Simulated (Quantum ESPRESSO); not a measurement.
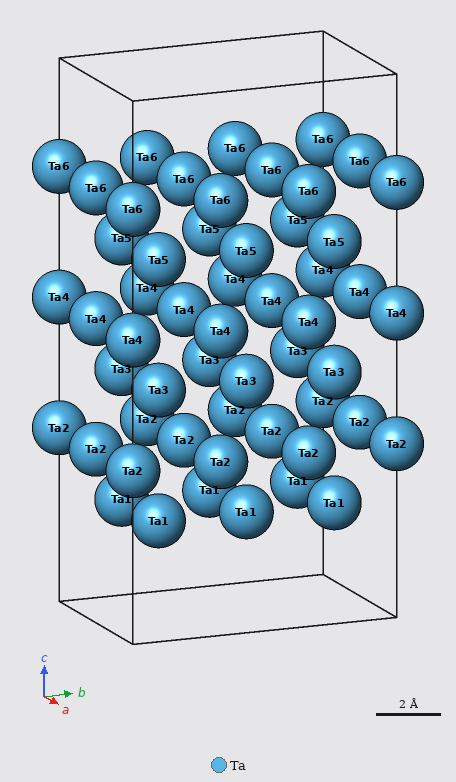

Fig. 1: The structure (spheres-only view of the 2 × 3 repeat of the cell, with the vacuum cut short, seen slightly off an axis; atoms are numbered from 1 in the order of the input). An atom can appear more than once, as a periodic image.

Workfunction calculation, with input and output: Ta (part 1 of 2)

- system: Ta (slab, 6 atoms in the cell)
- method: Kohn-Sham DFT of a periodic cell, PBE, PseudoDojo 0.4.1 SR PBE standard, no spin polarisation (Quantum ESPRESSO 7.5)

The structure derives from an entry of the Crystallography Open Database.

The input:
```
&CONTROL
  calculation = 'scf'
  prefix = 'pwscf'
  outdir = './tmp'
  pseudo_dir = './pseudo'
  tprnfor = .true.
  disk_io = 'low'
/
&SYSTEM
  ibrav = 0
  celldm(1) = 8
  nat = 6
  ntyp = 1
  ecutwfc = 58
  nbnd = 51
  occupations = 'smearing'
  smearing = 'fd'
  degauss = 0.00367493
/
&ELECTRONS
  conv_thr = 6d-09
  electron_maxstep = 150
  mixing_beta = 0.3
  mixing_mode = 'local-TF'
/
ATOMIC_SPECIES
Ta   180.9479 Ta.upf
CELL_PARAMETERS alat
  0.7048656279801   0.0000000000000   0.0000000000000
  0.0000000000000   0.7048656279801   0.0000000000000
  0.0000000000000   0.0000000000000   6.0353128105236
ATOMIC_POSITIONS crystal
Ta     0.5000000000    0.5000000000    0.2935420744
Ta     0.0000000000    0.0000000000    0.3761252446
Ta     0.5000000000    0.5000000000    0.4587084149
Ta     0.0000000000    0.0000000000    0.5412915851
Ta     0.5000000000    0.5000000000    0.6238747554
Ta     0.0000000000    0.0000000000    0.7064579256
K_POINTS automatic
9 9 1 0 0 0
```

File pp_density.in:
```
&INPUTPP
  prefix = 'pwscf'
  outdir = './tmp'
  filplot = 'density.dat'
  plot_num = 0
/
&PLOT
  nfile = 1
  filepp(1) = 'density.dat'
  iflag = 3
  output_format = 6
  fileout = 'density.cube'
/
```

File pp_potential.in:
```
&INPUTPP
  prefix = 'pwscf'
  outdir = './tmp'
  filplot = 'potential.dat'
  plot_num = 11
/
&PLOT
  nfile = 1
  filepp(1) = 'potential.dat'
  iflag = 3
  output_format = 6
  fileout = 'potential.cube'
/
```

File pp_elf.in:
```
&INPUTPP
  prefix = 'pwscf'
  outdir = './tmp'
  filplot = 'elf.dat'
  plot_num = 8
/
&PLOT
  nfile = 1
  filepp(1) = 'elf.dat'
  iflag = 3
  output_format = 6
  fileout = 'elf.cube'
/
```

Machine: 2 threads of Arm Neoverse V2, 24 GiB of memory available, shared host.

Run as:
```bash
OMP_NUM_THREADS=1 mpirun -n 2 pw.x -nk 2 -in pw.in > pw.out
OMP_NUM_THREADS=1 mpirun -n 1 pp.x -in pp_density.in > pp_density.out
OMP_NUM_THREADS=1 mpirun -n 1 pp.x -in pp_potential.in > pp_potential.out
OMP_NUM_THREADS=1 mpirun -n 1 pp.x -in pp_elf.in > pp_elf.out
```

Output:
```
This program is part of the open-source Quantum ESPRESSO suite
     for quantum simulation of materials; please cite
         "P. Giannozzi et al., J. Phys.:Condens. Matter 21 395502 (2009);
         "P. Giannozzi et al., J. Phys.:Condens. Matter 29 465901 (2017);
         "P. Giannozzi et al., J. Chem. Phys. 152 154105 (2020);
          URL
     in publications or presentations arising from this work. More details at

     Message from routine setup:
     using ibrav=0 with symmetry is DISCOURAGED, use correct ibrav instead

     K-points division:     npool     =       2
     Subspace diagonalization in iterative solution of the eigenvalue problem:
     a serial algorithm will be used

     G-vector sticks info
     --------------------
     sticks:   dense  smooth     PW     G-vecs:    dense   smooth      PW
     Sum         593     593    177                91771    91771   15023

     Using Slab Decomposition

     bravais-lattice index     =            0
     lattice parameter (alat)  =       8.0000  a.u.
     unit-cell volume          =    1535.2617 (a.u.)^3
     number of atoms/cell      =            6
     number of atomic types    =            1
     number of electrons       =        78.00
     number of Kohn-Sham states=           51
     kinetic-energy cutoff     =      58.0000  Ry
     charge density cutoff     =     232.0000  Ry
     scf convergence threshold =      6.0E-09
     mixing beta               =       0.3000
     number of iterations used =            8  local-TF  mixing
     Exchange-correlation= PBE
                           (   1   4   3   4   0   0   0)

     celldm(1)=   8.000000  celldm(2)=   0.000000  celldm(3)=   0.000000
     celldm(4)=   0.000000  celldm(5)=   0.000000  celldm(6)=   0.000000

     crystal axes: (cart. coord. in units of alat)
               a(1) = (   0.704866   0.000000   0.000000 )
               a(2) = (   0.000000   0.704866   0.000000 )
               a(3) = (   0.000000   0.000000   6.035313 )

     reciprocal axes: (cart. coord. in units 2 pi/alat)
               b(1) = (  1.418710  0.000000  0.000000 )
               b(2) = (  0.000000  1.418710  0.000000 )
               b(3) = (  0.000000  0.000000  0.165691 )

     PseudoPot. # 1 for Ta read from file:
     Ta.upf
     Pseudo is Norm-conserving + core correction, Zval = 13.0
     Generated using ONCVPSP code by D. R. Hamann
     Using radial grid of 1450 points,  8 beta functions with:
                l(1) =   0
                l(2) =   0
                l(3) =   1
                l(4) =   1
                l(5) =   2
                l(6) =   2
                l(7) =   3
                l(8) =   3

     atomic species   valence    mass     pseudopotential
     Ta               13.00   180.94790     Ta( 1.00)

     16 Sym. Ops., with inversion, found ( 8 have fractional translation)

   Cartesian axes

     site n.     atom                  positions (alat units)
         1        Ta     tau(   1) = (   0.3524328   0.3524328   1.7716182  )
         2        Ta     tau(   2) = (   0.0000000   0.0000000   2.2700335  )
         3        Ta     tau(   3) = (   0.3524328   0.3524328   2.7684488  )
         4        Ta     tau(   4) = (   0.0000000   0.0000000   3.2668640  )
         5        Ta     tau(   5) = (   0.3524328   0.3524328   3.7652793  )
         6        Ta     tau(   6) = (   0.0000000   0.0000000   4.2636946  )

     number of k points=    15  Fermi-Dirac smearing, width (Ry)=  0.0037
                       cart. coord. in units 2pi/alat
        k(    1) = (   0.0000000   0.0000000   0.0000000), wk =   0.0246914
        k(    2) = (   0.0000000   0.1576345   0.0000000), wk =   0.0987654
        k(    3) = (   0.0000000   0.3152689   0.0000000), wk =   0.0987654
        k(    4) = (   0.0000000   0.4729034   0.0000000), wk =   0.0987654
        k(    5) = (   0.0000000   0.6305378   0.0000000), wk =   0.0987654
        k(    6) = (   0.1576345   0.1576345   0.0000000), wk =   0.0987654
        k(    7) = (   0.1576345   0.3152689   0.0000000), wk =   0.1975309
        k(    8) = (   0.1576345   0.4729034   0.0000000), wk =   0.1975309
        k(    9) = (   0.1576345   0.6305378   0.0000000), wk =   0.1975309
        k(   10) = (   0.3152689   0.3152689   0.0000000), wk =   0.0987654
        k(   11) = (   0.3152689   0.4729034   0.0000000), wk =   0.1975309
        k(   12) = (   0.3152689   0.6305378   0.0000000), wk =   0.1975309
        k(   13) = (   0.4729034   0.4729034   0.0000000), wk =   0.0987654
        k(   14) = (   0.4729034   0.6305378   0.0000000), wk =   0.1975309
        k(   15) = (   0.6305378   0.6305378   0.0000000), wk =   0.0987654

     Dense  grid:    91771 G-vectors     FFT dimensions: (  30,  30, 240)

     Initial potential from superposition of free atoms

     starting charge      77.9945, renormalised to      78.0000

     negative rho (up, down):  4.543E-05 0.000E+00
     Starting wfcs are   60 randomized atomic wfcs

     Self-consistent Calculation

     iteration #  1     ecut=    58.00 Ry     beta= 0.30
     Davidson diagonalization with overlap
     ethr =  1.00E-02,  avg # of iterations =  2.9

     total energy              =    -781.00189646 Ry
     estimated scf accuracy    <       7.98163295 Ry

     iteration #  2     ecut=    58.00 Ry     beta= 0.30
     Davidson diagonalization with overlap
     ethr =  1.00E-02,  avg # of iterations =  1.0

     total energy              =    -780.92059394 Ry
     estimated scf accuracy    <       2.26527494 Ry

     iteration #  3     ecut=    58.00 Ry     beta= 0.30
     Davidson diagonalization with overlap
     ethr =  2.90E-03,  avg # of iterations =  1.2

     total energy              =    -780.94399105 Ry
     estimated scf accuracy    <       0.13922172 Ry

     iteration #  4     ecut=    58.00 Ry     beta= 0.30
     Davidson diagonalization with overlap
     ethr =  1.78E-04,  avg # of iterations =  5.9

     total energy              =    -780.94244594 Ry
     estimated scf accuracy    <       0.03678499 Ry

     iteration #  5     ecut=    58.00 Ry     beta= 0.30
     Davidson diagonalization with overlap
     ethr =  4.72E-05,  avg # of iterations =  4.1

     total energy              =    -780.94914480 Ry
     estimated scf accuracy    <       0.01901086 Ry

     iteration #  6     ecut=    58.00 Ry     beta= 0.30
     Davidson diagonalization with overlap
     ethr =  2.44E-05,  avg # of iterations =  1.9

     total energy              =    -780.94714475 Ry
     estimated scf accuracy    <       0.00985371 Ry

     iteration #  7     ecut=    58.00 Ry     beta= 0.30
     Davidson diagonalization with overlap
     ethr =  1.26E-05,  avg # of iterations =  3.5

     total energy              =    -780.94694229 Ry
     estimated scf accuracy    <       0.01549866 Ry

     iteration #  8     ecut=    58.00 Ry     beta= 0.30
     Davidson diagonalization with overlap
     ethr =  1.26E-05,  avg # of iterations =  1.5

     negative rho (up, down):  6.916E-04 0.000E+00

     total energy              =    -780.94475718 Ry
     estimated scf accuracy    <       0.01686451 Ry

     iteration #  9     ecut=    58.00 Ry     beta= 0.30
     Davidson diagonalization with overlap
     ethr =  1.26E-05,  avg # of iterations =  3.3

     negative rho (up, down):  3.673E-03 0.000E+00

     total energy              =    -780.94620307 Ry
     estimated scf accuracy    <       0.02364974 Ry

     iteration # 10     ecut=    58.00 Ry     beta= 0.30
     Davidson diagonalization with overlap
     ethr =  1.26E-05,  avg # of iterations =  1.3

     negative rho (up, down):  2.396E-03 0.000E+00

     total energy              =    -780.94650058 Ry
     estimated scf accuracy    <       0.00455875 Ry

     iteration # 11     ecut=    58.00 Ry     beta= 0.30
     Davidson diagonalization with overlap
     ethr =  5.84E-06,  avg # of iterations =  1.2

     negative rho (up, down):  1.813E-04 0.000E+00

     total energy              =    -780.94652026 Ry
     estimated scf accuracy    <       0.00231824 Ry

     iteration # 12     ecut=    58.00 Ry     beta= 0.30
     Davidson diagonalization with overlap
     c_bands:  1 eigenvalues not converged
     ethr =  2.97E-06,  avg # of iterations =  5.5

     negative rho (up, down):  4.294E-04 0.000E+00

     total energy              =    -780.94661157 Ry
     estimated scf accuracy    <       0.00030400 Ry

     iteration # 13     ecut=    58.00 Ry     beta= 0.30
     Davidson diagonalization with overlap
     ethr =  3.90E-07,  avg # of iterations =  5.7

     total energy              =    -780.94662955 Ry
     estimated scf accuracy    <       0.00000645 Ry

     iteration # 14     ecut=    58.00 Ry     beta= 0.30
     Davidson diagonalization with overlap
     ethr =  8.26E-09,  avg # of iterations =  5.9

     total energy              =    -780.94663642 Ry
     estimated scf accuracy    <       0.00000117 Ry

     iteration # 15     ecut=    58.00 Ry     beta= 0.30
     Davidson diagonalization with overlap
     ethr =  1.50E-09,  avg # of iterations =  2.8

     negative rho (up, down):  5.447E-06 0.000E+00

     total energy              =    -780.94663639 Ry
     estimated scf accuracy    <       0.00000058 Ry

     iteration # 16     ecut=    58.00 Ry     beta= 0.30
     Davidson diagonalization with overlap
     ethr =  7.39E-10,  avg # of iterations =  2.3

     negative rho (up, down):  1.482E-05 0.000E+00

     total energy              =    -780.94663660 Ry
     estimated scf accuracy    <       0.00000045 Ry

     iteration # 17     ecut=    58.00 Ry     beta= 0.30
     Davidson diagonalization with overlap
     ethr =  5.82E-10,  avg # of iterations =  1.1

     total energy              =    -780.94663638 Ry
     estimated scf accuracy    <       0.00000026 Ry

     iteration # 18     ecut=    58.00 Ry     beta= 0.30
     Davidson diagonalization with overlap
     ethr =  3.37E-10,  avg # of iterations =  1.8

     negative rho (up, down):  5.659E-07 0.000E+00

     total energy              =    -780.94663637 Ry
     estimated scf accuracy    <       0.00000005 Ry

     iteration # 19     ecut=    58.00 Ry     beta= 0.30
     Davidson diagonalization with overlap
     ethr =  6.75E-11,  avg # of iterations =  3.5

     total energy              =    -780.94663638 Ry
     estimated scf accuracy    <       0.00000006 Ry

     iteration # 20     ecut=    58.00 Ry     beta= 0.30
     Davidson diagonalization with overlap
     ethr =  6.75E-11,  avg # of iterations =  1.5

     End of self-consistent calculation

          k = 0.0000 0.0000 0.0000 ( 11453 PWs)   bands (ev):

   -61.3687 -61.3687 -61.0011 -60.9996 -60.8483 -60.7919 -28.0192 -28.0088
   -27.6937 -27.5255 -27.5255 -27.5250 -27.5250 -27.4971 -27.2484 -27.2484
   -27.2374 -27.2157 -27.2157 -27.0637 -27.0637 -26.9713 -26.9150 -26.9150
    -1.1049  -0.3546   0.8248   1.9367   2.4252   2.4272   3.5080   3.8402
     4.5049   5.2940   6.1157   6.3862   6.4600   6.8758   7.3332   7.3332
     7.7699   7.7841   7.7841   7.9392   8.6460   8.6460   8.8088   9.0089
     9.7806   9.7806   9.7840

          k = 0.0000 0.1576 0.0000 ( 11437 PWs)   bands (ev):

   -61.3651 -61.3651 -60.9973 -60.9959 -60.8439 -60.7906 -28.0040 -27.9985
   -27.7097 -27.6236 -27.5713 -27.5171 -27.5167 -27.4840 -27.3190 -27.3062
   -27.2387 -27.2103 -27.2063 -27.1239 -27.0600 -26.9625 -26.9614 -26.9177
    -0.7888  -0.0661   1.0805   2.1859   2.6933   2.6966   3.7290   4.0414
     4.6680   5.3990   6.1357   6.3407   6.3463   6.9646   7.1731   7.3693
     7.4426   7.4830   7.7890   7.9457   8.3026   8.3636   8.4627   9.3219
     9.3519   9.8109  10.0170

          k = 0.0000 0.3153 0.0000 ( 11408 PWs)   bands (ev):
```

Run time: the Quantum ESPRESSO run behind this took 2.5 min of wall time on 2 MPI ranks of Arm Neoverse V2. The machine was shared with other jobs.
